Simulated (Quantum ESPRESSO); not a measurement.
# HfS₂: electron bands

HfS₂ (space group P3̄m1, No. 164), a = 3.640 Å and c = 6.056 Å. The bands below were calculated in Quantum ESPRESSO with the PBE functional and spin–orbit coupling (a plane-wave cutoff of 680 eV). Dots are the computed points. Zero is the top of the valence band.

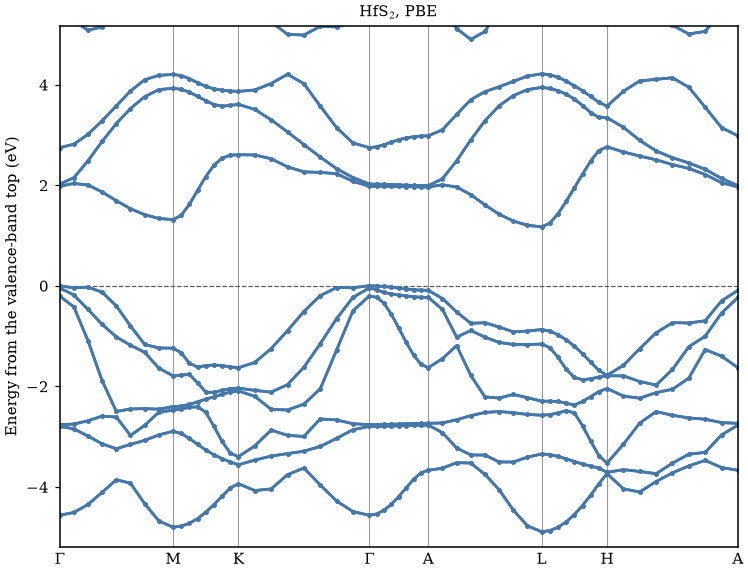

## Questions

1. Where on the path is the highest filled state?
2. Where is the bottom of the conduction band?
3. Is the gap on this path direct, and how large is it?

## Answers

1. At Γ.
2. At L.
3. Indirect, 1.17 eV; the smallest vertical gap is 1.98 eV.

Gaps from PBE tend to fall short of measured ones, often by a third or more.

Wall times in the study that this comes from, which may hold more runs than are used here (Quantum ESPRESSO's pw.x, PBE, spin-orbit, HfS2, 3 atoms, cutoff 50 Ry), all on 4 MPI ranks of Arm Neoverse V1, shared host:

| run | k-mesh | wall time |
| --- | --- | --- |
| SCF | 6×6×4 | 28 s |
| bands at fixed density | – | 32 s |

Each time is that of one step. Some steps read the files of earlier runs, which need not all be listed here.

[This study's Quantum ESPRESSO runs used version 7.5.]
